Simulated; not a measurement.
# CHAlN (quartet): PBE, BLYP, r2SCAN, B97M-V, PBE0, B3LYP over vertical spin and charge gaps, def2-QZVPP

Aim: run CHAlN (quartet) with these functionals over vertical spin and charge gaps, and hold them against the top wave-function level at the same points.

Program: an electronic-structure code, Gaussian basis. Level of theory: def2-QZVPP, all electrons in the functionals. These are calculated values, not measurements.

To be run: PBE, BLYP, r2SCAN, B97M-V, PBE0, B3LYP, at charge 0, quartet; charge 0, doublet; charge 0, sextet; charge 1, triplet; charge 1, quintet.

## Step 1: The geometry

The geometry is a PBE0/def2-TZVP stationary point (not a proven minimum).

4 atoms, charge 0, spin multiplicity 4.

Atoms are counted from 1 here; the program's logs count them from 0.

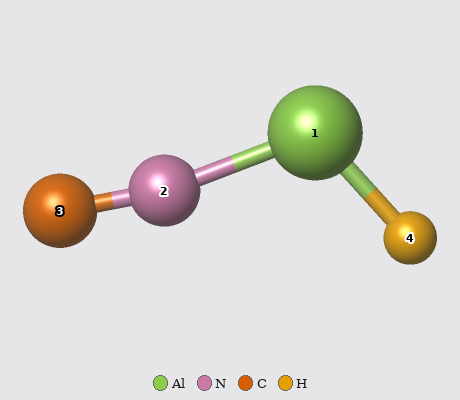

The geometry (aluminium green, nitrogen pink, carbon orange, hydrogen amber); atoms are numbered from 1 in the order of the file.

No dispersion term is added; B97M-V holds VV10 nonlocal correlation. B3LYP takes the VWN-RPA correlation.

The geometry shown and the zero of energy belong to the point charge 0, quartet. The yardstick, UCCSD(T), and other wave-function levels (R restricted, U unrestricted, valence and pair active spaces) come from earlier runs.

## Step 2: PBE, charge 0, quartet

Input file in.yaml:

```yaml
crystal:
  periodic: [false, false, false]
  atoms:
    - {symbol: Al, position_ang: [0.000000, -0.111786, 1.121424]}
    - {symbol: N, position_ang: [0.000000, 0.097969, -0.684708]}
    - {symbol: C, position_ang: [0.000000, 0.027668, -1.876852]}
    - {symbol: H, position_ang: [0.000000, 1.301302, 1.860276]}
basis:
  gaussian: {orbitals: "def2-QZVPP.json"}
magnetization: {spin_polarized: true, initial_magnetization: 3}
hamiltonian: {xc: {name: PBE}}
output: {orbitals: {seedname: orbitals}}
```

Launch:

```sh
$ dft run in.yaml --threads 1 --pin off --events-out ev --progress --plain --max-ram 2393MiB
```

Log, shortened:

```text
Functional definition: PBE
  name "PBE"
  cite "Perdew, Burke & Ernzerhof, Phys. Rev. Lett. 77, 3865 (1996) doi:10.1103/PhysRevLett.77.3865"
  parent pbe
[...]
750 factors; their error is unknown
[...]
mean field -9128.90411751 eV, -335.4810385252 hartree, gradient 4.8e-5 eV, S^2 3.768886; 9 other end points of the search recorded, 0 dependent functions left out
reference -9128.90417026 eV, -335.4810404636 hartree; 15, 12 occupied and 199, 202 virtual orbitals, 750 factors
Total energy: -9128.90417026 eV, -335.4810404636 hartree
```

Run time: 33 s. Hardware: 1 thread of Arm Neoverse V1, shared host; peak memory 0.46 GiB.

From the report: ⟨S²⟩ of the determinant 3.769 (pure quartet: 3.75).

## Step 3: PBE, charge 0, doublet

Edit in.yaml of step 2 so:

```diff
@@ -9,3 +9,3 @@
   gaussian: {orbitals: "def2-QZVPP.json"}
-magnetization: {spin_polarized: true, initial_magnetization: 3}
+magnetization: {spin_polarized: true, initial_magnetization: 1}
 hamiltonian: {xc: {name: PBE}}
```

Same command.

Log, shortened:

```text
Functional definition: PBE
  name "PBE"
  cite "Perdew, Burke & Ernzerhof, Phys. Rev. Lett. 77, 3865 (1996) doi:10.1103/PhysRevLett.77.3865"
  parent pbe
[...]
750 factors; their error is unknown
[...]
mean field -9133.05963184 eV, -335.6337508598 hartree, gradient 1.8e-5 eV, S^2 0.752022; 0 other end points of the search recorded, 0 dependent functions left out
reference -9133.05968009 eV, -335.6337526330 hartree; 14, 13 occupied and 200, 201 virtual orbitals, 750 factors
Total energy: -9133.05968009 eV, -335.6337526330 hartree
```

Wall time 6.5 s (1 thread of Arm Neoverse V1, shared host).

From the report: ⟨S²⟩ of the determinant 0.752 (pure doublet: 0.75).

From charge 0, quartet: -4.156 eV.

## Step 4: PBE, charge 0, sextet

Edit in.yaml of step 3 so:

```diff
@@ -9,3 +9,3 @@
   gaussian: {orbitals: "def2-QZVPP.json"}
-magnetization: {spin_polarized: true, initial_magnetization: 1}
+magnetization: {spin_polarized: true, initial_magnetization: 5}
 hamiltonian: {xc: {name: PBE}}
```

Same command.

Log, shortened:

```text
Functional definition: PBE
  name "PBE"
  cite "Perdew, Burke & Ernzerhof, Phys. Rev. Lett. 77, 3865 (1996) doi:10.1103/PhysRevLett.77.3865"
  parent pbe
[...]
750 factors; their error is unknown
[...]
mean field -9123.10089879 eV, -335.2677741705 hartree, gradient 6.8e-6 eV, S^2 8.762504; 12 other end points of the search recorded, 0 dependent functions left out
reference -9123.10095067 eV, -335.2677760770 hartree; 16, 11 occupied and 198, 203 virtual orbitals, 750 factors
Total energy: -9123.10095067 eV, -335.2677760770 hartree
```

It took 47 s on 1 thread of Arm Neoverse V1, shared host; peak memory 0.46 GiB.

From the report: ⟨S²⟩ of the determinant 8.763 (pure sextet: 8.75).

From charge 0, quartet: +5.803 eV.

## Step 5: PBE, charge 1, triplet

Edit in.yaml of step 4 so:

```diff
@@ -9,3 +9,4 @@
   gaussian: {orbitals: "def2-QZVPP.json"}
-magnetization: {spin_polarized: true, initial_magnetization: 5}
+total_charge: 1
+magnetization: {spin_polarized: true, initial_magnetization: 2}
 hamiltonian: {xc: {name: PBE}}
```

Same command.

Log, shortened:

```text
Functional definition: PBE
  name "PBE"
  cite "Perdew, Burke & Ernzerhof, Phys. Rev. Lett. 77, 3865 (1996) doi:10.1103/PhysRevLett.77.3865"
  parent pbe
[...]
750 factors; their error is unknown
[...]
mean field -9122.38439265 eV, -335.2414430556 hartree, gradient 4.6e-6 eV, S^2 2.013340; 7 other end points of the search recorded, 0 dependent functions left out
reference -9122.38443970 eV, -335.2414447847 hartree; 14, 12 occupied and 200, 202 virtual orbitals, 750 factors
Total energy: -9122.38443970 eV, -335.2414447847 hartree
```

Run time: 24 s. Hardware: 1 thread of Arm Neoverse V1, shared host; peak memory 0.43 GiB.

From the report: ⟨S²⟩ of the determinant 2.013 (pure triplet: 2.00).

From charge 0, quartet: +6.520 eV.

## Step 6: PBE, charge 1, quintet

Edit in.yaml of step 5 so:

```diff
@@ -10,3 +10,3 @@
 total_charge: 1
-magnetization: {spin_polarized: true, initial_magnetization: 2}
+magnetization: {spin_polarized: true, initial_magnetization: 4}
 hamiltonian: {xc: {name: PBE}}
```

The command is unchanged.

Log, shortened:

```text
Functional definition: PBE
  name "PBE"
  cite "Perdew, Burke & Ernzerhof, Phys. Rev. Lett. 77, 3865 (1996) doi:10.1103/PhysRevLett.77.3865"
  parent pbe
[...]
750 factors; their error is unknown
[...]
mean field -9117.27156947 eV, -335.0535502693 hartree, gradient 1.7e-5 eV, S^2 6.030226; 12 other end points of the search recorded, 0 dependent functions left out
reference -9117.27162431 eV, -335.0535522849 hartree; 15, 11 occupied and 199, 203 virtual orbitals, 750 factors
Total energy: -9117.27162431 eV, -335.0535522849 hartree
```

Run time: 39 s. Hardware: 1 thread of Arm Neoverse V1, shared host; peak memory 0.45 GiB.

From the report: ⟨S²⟩ of the determinant 6.030 (pure quintet: 6.00).

From charge 0, quartet: +11.633 eV.

## Step 7: BLYP, charge 0, quartet

Edit in.yaml of step 6 so:

```diff
@@ -9,5 +9,3 @@
   gaussian: {orbitals: "def2-QZVPP.json"}
-total_charge: 1
-magnetization: {spin_polarized: true, initial_magnetization: 4}
-hamiltonian: {xc: {name: PBE}}
-output: {orbitals: {seedname: orbitals}}
+magnetization: {spin_polarized: true, initial_magnetization: 3}
+hamiltonian: {xc: {name: BLYP}}
```

Same command.

Log, shortened:

```text
Functional definition: BLYP
  name "BLYP"
  cite "Becke, Phys. Rev. A 38, 3098 (1988) doi:10.1103/PhysRevA.38.3098"
  cite "Lee, Yang & Parr, Phys. Rev. B 37, 785 (1988) doi:10.1103/PhysRevB.37.785"
[...]
750 factors; their error is unknown
[...]
mean field -9135.29838461 eV, -335.7160235067 hartree, gradient 9.1e-6 eV, S^2 3.764227; 10 other end points of the search recorded, 0 dependent functions left out
reference -9135.29870038 eV, -335.7160351111 hartree; 15, 12 occupied and 199, 202 virtual orbitals, 750 factors
Total energy: -9135.29870038 eV, -335.7160351111 hartree
```

Wall time 36 s (1 thread of Arm Neoverse V1, shared host); peak memory 0.46 GiB.

From the report: ⟨S²⟩ of the determinant 3.764 (pure quartet: 3.75).

## Step 8: BLYP, charge 0, doublet

Edit in.yaml of step 7 so:

```diff
@@ -9,3 +9,3 @@
   gaussian: {orbitals: "def2-QZVPP.json"}
-magnetization: {spin_polarized: true, initial_magnetization: 3}
+magnetization: {spin_polarized: true, initial_magnetization: 1}
 hamiltonian: {xc: {name: BLYP}}
```

The command is unchanged.

Log, shortened:

```text
Functional definition: BLYP
  name "BLYP"
  cite "Becke, Phys. Rev. A 38, 3098 (1988) doi:10.1103/PhysRevA.38.3098"
  cite "Lee, Yang & Parr, Phys. Rev. B 37, 785 (1988) doi:10.1103/PhysRevB.37.785"
[...]
750 factors; their error is unknown
[...]
mean field -9139.64114275 eV, -335.8756169246 hartree, gradient 1.9e-5 eV, S^2 0.752062; 0 other end points of the search recorded, 0 dependent functions left out
reference -9139.64145259 eV, -335.8756283111 hartree; 14, 13 occupied and 200, 201 virtual orbitals, 750 factors
Total energy: -9139.64145259 eV, -335.8756283111 hartree
```

Wall time 6.5 s (1 thread of Arm Neoverse V1, shared host).

From the report: ⟨S²⟩ of the determinant 0.752 (pure doublet: 0.75).

From charge 0, quartet: -4.343 eV.

## Step 9: BLYP, charge 0, sextet

Edit in.yaml of step 8 so:

```diff
@@ -9,3 +9,3 @@
   gaussian: {orbitals: "def2-QZVPP.json"}
-magnetization: {spin_polarized: true, initial_magnetization: 1}
+magnetization: {spin_polarized: true, initial_magnetization: 5}
 hamiltonian: {xc: {name: BLYP}}
```

Launched as before.

Log, shortened:

```text
Functional definition: BLYP
  name "BLYP"
  cite "Becke, Phys. Rev. A 38, 3098 (1988) doi:10.1103/PhysRevA.38.3098"
  cite "Lee, Yang & Parr, Phys. Rev. B 37, 785 (1988) doi:10.1103/PhysRevB.37.785"
[...]
750 factors; their error is unknown
[...]
mean field -9129.32340522 eV, -335.4964470643 hartree, gradient 1.3e-5 eV, S^2 8.760188; 12 other end points of the search recorded, 0 dependent functions left out
reference -9129.32370978 eV, -335.4964582565 hartree; 16, 11 occupied and 198, 203 virtual orbitals, 750 factors
Total energy: -9129.32370978 eV, -335.4964582565 hartree
```

It took 51 s on 1 thread of Arm Neoverse V1, shared host; peak memory 0.47 GiB.

From the report: ⟨S²⟩ of the determinant 8.760 (pure sextet: 8.75).

From charge 0, quartet: +5.975 eV.

## Step 10: BLYP, charge 1, triplet

Edit in.yaml of step 9 so:

```diff
@@ -9,3 +9,4 @@
   gaussian: {orbitals: "def2-QZVPP.json"}
-magnetization: {spin_polarized: true, initial_magnetization: 5}
+total_charge: 1
+magnetization: {spin_polarized: true, initial_magnetization: 2}
 hamiltonian: {xc: {name: BLYP}}
```

The command is unchanged.

Log, shortened:

```text
Functional definition: BLYP
  name "BLYP"
  cite "Becke, Phys. Rev. A 38, 3098 (1988) doi:10.1103/PhysRevA.38.3098"
  cite "Lee, Yang & Parr, Phys. Rev. B 37, 785 (1988) doi:10.1103/PhysRevB.37.785"
[...]
750 factors; their error is unknown
[...]
mean field -9129.03001654 eV, -335.4856652291 hartree, gradient 6.9e-6 eV, S^2 2.011489; 6 other end points of the search recorded, 0 dependent functions left out
reference -9129.03033588 eV, -335.4856769645 hartree; 14, 12 occupied and 200, 202 virtual orbitals, 750 factors
Total energy: -9129.03033588 eV, -335.4856769645 hartree
```

Run time: 27 s. Hardware: 1 thread of Arm Neoverse V1, shared host; peak memory 0.46 GiB.

From the report: ⟨S²⟩ of the determinant 2.011 (pure triplet: 2.00).

From charge 0, quartet: +6.268 eV.

## Step 11: BLYP, charge 1, quintet

Edit in.yaml of step 10 so:

```diff
@@ -10,3 +10,3 @@
 total_charge: 1
-magnetization: {spin_polarized: true, initial_magnetization: 2}
+magnetization: {spin_polarized: true, initial_magnetization: 4}
 hamiltonian: {xc: {name: BLYP}}
```

Launched as before.

Log, shortened:

```text
Functional definition: BLYP
  name "BLYP"
  cite "Becke, Phys. Rev. A 38, 3098 (1988) doi:10.1103/PhysRevA.38.3098"
  cite "Lee, Yang & Parr, Phys. Rev. B 37, 785 (1988) doi:10.1103/PhysRevB.37.785"
[...]
750 factors; their error is unknown
[...]
mean field -9123.61381259 eV, -335.2866234051 hartree, gradient 4.8e-6 eV, S^2 6.018833; 13 other end points of the search recorded, 0 dependent functions left out
reference -9123.61413485 eV, -335.2866352480 hartree; 15, 11 occupied and 199, 203 virtual orbitals, 750 factors
Total energy: -9123.61413485 eV, -335.2866352480 hartree
```

Wall time 55 s (1 thread of Arm Neoverse V1, shared host); peak memory 0.53 GiB.

From the report: ⟨S²⟩ of the determinant 6.019 (pure quintet: 6.00).

From charge 0, quartet: +11.685 eV.

## Step 12: r2SCAN, charge 0, quartet

Edit in.yaml of step 11 so:

```diff
@@ -9,4 +9,3 @@
   gaussian: {orbitals: "def2-QZVPP.json"}
-total_charge: 1
-magnetization: {spin_polarized: true, initial_magnetization: 4}
-hamiltonian: {xc: {name: BLYP}}
+magnetization: {spin_polarized: true, initial_magnetization: 3}
+hamiltonian: {xc: {name: r2SCAN}}
```

Launched as before.

Log, shortened:

```text
Functional definition: r2SCAN
  name "r2SCAN"
  cite "Furness, Kaplan, Ning, Perdew & Sun, J. Phys. Chem. Lett. 11, 8208 (2020) doi:10.1021/acs.jpclett.0c02405"
  cite "Furness, Kaplan, Ning, Perdew & Sun, J. Phys. Chem. Lett. 11, 9248 (2020) doi:10.1021/acs.jpclett.0c03077"
  parent r2scan
[...]
750 factors; their error is unknown
[...]
mean field -9133.57494969 eV, -335.6526884416 hartree, gradient 8.2e-5 eV, S^2 3.802284; 4 other end points of the search recorded, 0 dependent functions left out
reference -9133.57497375 eV, -335.6526893258 hartree; 15, 12 occupied and 199, 202 virtual orbitals, 750 factors
Total energy: -9133.57497375 eV, -335.6526893258 hartree
```

It took 38 s on 1 thread of Arm Neoverse V1, shared host; peak memory 0.45 GiB.

From the report: ⟨S²⟩ of the determinant 3.802 (pure quartet: 3.75).

## Step 13: r2SCAN, charge 0, doublet

Edit in.yaml of step 12 so:

```diff
@@ -9,3 +9,3 @@
   gaussian: {orbitals: "def2-QZVPP.json"}
-magnetization: {spin_polarized: true, initial_magnetization: 3}
+magnetization: {spin_polarized: true, initial_magnetization: 1}
 hamiltonian: {xc: {name: r2SCAN}}
```

The command is unchanged.

Log, shortened:

```text
Functional definition: r2SCAN
  name "r2SCAN"
  cite "Furness, Kaplan, Ning, Perdew & Sun, J. Phys. Chem. Lett. 11, 8208 (2020) doi:10.1021/acs.jpclett.0c02405"
  cite "Furness, Kaplan, Ning, Perdew & Sun, J. Phys. Chem. Lett. 11, 9248 (2020) doi:10.1021/acs.jpclett.0c03077"
  parent r2scan
[...]
750 factors; their error is unknown
[...]
mean field -9137.67462454 eV, -335.8033487137 hartree, gradient 2.9e-5 eV, S^2 0.754200; 0 other end points of the search recorded, 0 dependent functions left out
reference -9137.67464468 eV, -335.8033494536 hartree; 14, 13 occupied and 200, 201 virtual orbitals, 750 factors
Total energy: -9137.67464468 eV, -335.8033494536 hartree
```

Run time: 14 s. Hardware: 1 thread of Arm Neoverse V1, shared host; peak memory 0.41 GiB.

From the report: ⟨S²⟩ of the determinant 0.754 (pure doublet: 0.75).

From charge 0, quartet: -4.100 eV.

## Step 14: r2SCAN, charge 0, sextet

Edit in.yaml of step 13 so:

```diff
@@ -9,3 +9,3 @@
   gaussian: {orbitals: "def2-QZVPP.json"}
-magnetization: {spin_polarized: true, initial_magnetization: 1}
+magnetization: {spin_polarized: true, initial_magnetization: 5}
 hamiltonian: {xc: {name: r2SCAN}}
```

Launched as before.

Log, shortened:

```text
Functional definition: r2SCAN
  name "r2SCAN"
  cite "Furness, Kaplan, Ning, Perdew & Sun, J. Phys. Chem. Lett. 11, 8208 (2020) doi:10.1021/acs.jpclett.0c02405"
  cite "Furness, Kaplan, Ning, Perdew & Sun, J. Phys. Chem. Lett. 11, 9248 (2020) doi:10.1021/acs.jpclett.0c03077"
  parent r2scan
[...]
750 factors; their error is unknown
[...]
mean field -9128.08733250 eV, -335.4510222296 hartree, gradient 1.1e-5 eV, S^2 8.770923; 7 other end points of the search recorded, 0 dependent functions left out
reference -9128.08735620 eV, -335.4510231006 hartree; 16, 11 occupied and 198, 203 virtual orbitals, 750 factors
Total energy: -9128.08735620 eV, -335.4510231006 hartree
```

Run time: 85 s. Hardware: 1 thread of Arm Neoverse V1, shared host; peak memory 0.54 GiB.

From the report: ⟨S²⟩ of the determinant 8.771 (pure sextet: 8.75).

From charge 0, quartet: +5.488 eV.

## Step 15: r2SCAN, charge 1, triplet

Edit in.yaml of step 14 so:

```diff
@@ -9,3 +9,4 @@
   gaussian: {orbitals: "def2-QZVPP.json"}
-magnetization: {spin_polarized: true, initial_magnetization: 5}
+total_charge: 1
+magnetization: {spin_polarized: true, initial_magnetization: 2}
 hamiltonian: {xc: {name: r2SCAN}}
```

Launched as before.

Log, shortened:

```text
Functional definition: r2SCAN
  name "r2SCAN"
  cite "Furness, Kaplan, Ning, Perdew & Sun, J. Phys. Chem. Lett. 11, 8208 (2020) doi:10.1021/acs.jpclett.0c02405"
  cite "Furness, Kaplan, Ning, Perdew & Sun, J. Phys. Chem. Lett. 11, 9248 (2020) doi:10.1021/acs.jpclett.0c03077"
  parent r2scan
[...]
750 factors; their error is unknown
[...]
mean field -9126.89509056 eV, -335.4072081466 hartree, gradient 2.4e-5 eV, S^2 2.042677; 6 other end points of the search recorded, 0 dependent functions left out
reference -9126.89510740 eV, -335.4072087653 hartree; 14, 12 occupied and 200, 202 virtual orbitals, 750 factors
Total energy: -9126.89510740 eV, -335.4072087653 hartree
```

Wall time 55 s (1 thread of Arm Neoverse V1, shared host); peak memory 0.5 GiB.

From the report: ⟨S²⟩ of the determinant 2.043 (pure triplet: 2.00).

From charge 0, quartet: +6.680 eV.

## Step 16: r2SCAN, charge 1, quintet

Edit in.yaml of step 15 so:

```diff
@@ -10,3 +10,3 @@
 total_charge: 1
-magnetization: {spin_polarized: true, initial_magnetization: 2}
+magnetization: {spin_polarized: true, initial_magnetization: 4}
 hamiltonian: {xc: {name: r2SCAN}}
```

The command is unchanged.

Log, shortened:

```text
Functional definition: r2SCAN
  name "r2SCAN"
  cite "Furness, Kaplan, Ning, Perdew & Sun, J. Phys. Chem. Lett. 11, 8208 (2020) doi:10.1021/acs.jpclett.0c02405"
  cite "Furness, Kaplan, Ning, Perdew & Sun, J. Phys. Chem. Lett. 11, 9248 (2020) doi:10.1021/acs.jpclett.0c03077"
  parent r2scan
[...]
750 factors; their error is unknown
[...]
mean field -9122.10208210 eV, -335.2310683342 hartree, gradient 9.0e-5 eV, S^2 6.065806; 6 other end points of the search recorded, 0 dependent functions left out
reference -9122.10210143 eV, -335.2310690446 hartree; 15, 11 occupied and 199, 203 virtual orbitals, 750 factors
Total energy: -9122.10210143 eV, -335.2310690446 hartree
```

Run time: 62 s. Hardware: 1 thread of Arm Neoverse V1, shared host; peak memory 0.5 GiB.

From the report: ⟨S²⟩ of the determinant 6.066 (pure quintet: 6.00).

From charge 0, quartet: +11.473 eV.

## Step 17: B97M-V, charge 0, quartet

Edit in.yaml of step 16 so:

```diff
@@ -9,4 +9,3 @@
   gaussian: {orbitals: "def2-QZVPP.json"}
-total_charge: 1
-magnetization: {spin_polarized: true, initial_magnetization: 4}
-hamiltonian: {xc: {name: r2SCAN}}
+magnetization: {spin_polarized: true, initial_magnetization: 3}
+hamiltonian: {xc: {name: B97M-V}}
```

Launched as before.

Log, shortened:

```text
Functional definition: B97M-V
  name "B97M-V"
  cite "Mardirossian & Head-Gordon, J. Chem. Phys. 142, 074111 (2015) doi:10.1063/1.4907719"
  cite "Becke, J. Chem. Phys. 107, 8554 (1997) doi:10.1063/1.475007"
  cite "Vydrov & Van Voorhis, J. Chem. Phys. 133, 244103 (2010) doi:10.1063/1.3521275"
  # Of w^i u^j: cxij and so on, Table III.
[...]
  gx(w, u) = cx00 + cx01*u + cx02*u^2 + (cx10 + cx11*u)*w
[...]
  gos(w, u) = cos00 + cos01*u + cos03*u^3 + cos10*w + cos32*w^3*u^2
[...]
      + integral(e_c_pw_mod_opposite_spin*gos(b97_w_opposite, b97_u_opposite)) + vv10(b, c)
750 factors; their error is unknown
[...]
mean field -9133.64835415 eV, -335.6553860057 hartree, gradient 6.9e-5 eV, S^2 3.782796; 5 other end points of the search recorded, 0 dependent functions left out
reference -9133.64842960 eV, -335.6553887786 hartree; 15, 12 occupied and 199, 202 virtual orbitals, 750 factors
Total energy: -9133.64842960 eV, -335.6553887786 hartree
```

Wall time 62 s (1 thread of Arm Neoverse V1, shared host); peak memory 0.55 GiB.

From the report: ⟨S²⟩ of the determinant 3.783 (pure quartet: 3.75).

## Step 18: B97M-V, charge 0, doublet

Edit in.yaml of step 17 so:

```diff
@@ -9,3 +9,3 @@
   gaussian: {orbitals: "def2-QZVPP.json"}
-magnetization: {spin_polarized: true, initial_magnetization: 3}
+magnetization: {spin_polarized: true, initial_magnetization: 1}
 hamiltonian: {xc: {name: B97M-V}}
```

Same command.

Log, shortened:

```text
Functional definition: B97M-V
  name "B97M-V"
  cite "Mardirossian & Head-Gordon, J. Chem. Phys. 142, 074111 (2015) doi:10.1063/1.4907719"
  cite "Becke, J. Chem. Phys. 107, 8554 (1997) doi:10.1063/1.475007"
  cite "Vydrov & Van Voorhis, J. Chem. Phys. 133, 244103 (2010) doi:10.1063/1.3521275"
  # Of w^i u^j: cxij and so on, Table III.
[...]
  gx(w, u) = cx00 + cx01*u + cx02*u^2 + (cx10 + cx11*u)*w
[...]
  gos(w, u) = cos00 + cos01*u + cos03*u^3 + cos10*w + cos32*w^3*u^2
[...]
      + integral(e_c_pw_mod_opposite_spin*gos(b97_w_opposite, b97_u_opposite)) + vv10(b, c)
750 factors; their error is unknown
[...]
mean field -9138.13850161 eV, -335.8203958815 hartree, gradient 6.1e-5 eV, S^2 0.751577; 0 other end points of the search recorded, 0 dependent functions left out
reference -9138.13857212 eV, -335.8203984726 hartree; 14, 13 occupied and 200, 201 virtual orbitals, 750 factors
Total energy: -9138.13857212 eV, -335.8203984726 hartree
```

Run time: 20 s. Hardware: 1 thread of Arm Neoverse V1, shared host; peak memory 0.35 GiB.

From the report: ⟨S²⟩ of the determinant 0.752 (pure doublet: 0.75).

From charge 0, quartet: -4.490 eV.

## Step 19: B97M-V, charge 0, sextet

Edit in.yaml of step 18 so:

```diff
@@ -9,3 +9,3 @@
   gaussian: {orbitals: "def2-QZVPP.json"}
-magnetization: {spin_polarized: true, initial_magnetization: 1}
+magnetization: {spin_polarized: true, initial_magnetization: 5}
 hamiltonian: {xc: {name: B97M-V}}
```

The command is unchanged.

Log, shortened:

```text
Functional definition: B97M-V
  name "B97M-V"
  cite "Mardirossian & Head-Gordon, J. Chem. Phys. 142, 074111 (2015) doi:10.1063/1.4907719"
  cite "Becke, J. Chem. Phys. 107, 8554 (1997) doi:10.1063/1.475007"
  cite "Vydrov & Van Voorhis, J. Chem. Phys. 133, 244103 (2010) doi:10.1063/1.3521275"
  # Of w^i u^j: cxij and so on, Table III.
[...]
  gx(w, u) = cx00 + cx01*u + cx02*u^2 + (cx10 + cx11*u)*w
[...]
  gos(w, u) = cos00 + cos01*u + cos03*u^3 + cos10*w + cos32*w^3*u^2
[...]
      + integral(e_c_pw_mod_opposite_spin*gos(b97_w_opposite, b97_u_opposite)) + vv10(b, c)
750 factors; their error is unknown
[...]
mean field -9127.93568613 eV, -335.4454493284 hartree, gradient 5.9e-6 eV, S^2 8.761931; 11 other end points of the search recorded, 0 dependent functions left out
reference -9127.93575965 eV, -335.4454520299 hartree; 16, 11 occupied and 198, 203 virtual orbitals, 750 factors
Total energy: -9127.93575965 eV, -335.4454520299 hartree
```

Wall time 2.2 min (1 thread of Arm Neoverse V1, shared host); peak memory 0.66 GiB.

From the report: ⟨S²⟩ of the determinant 8.762 (pure sextet: 8.75).

From charge 0, quartet: +5.713 eV.

[end of part 1 of 2]
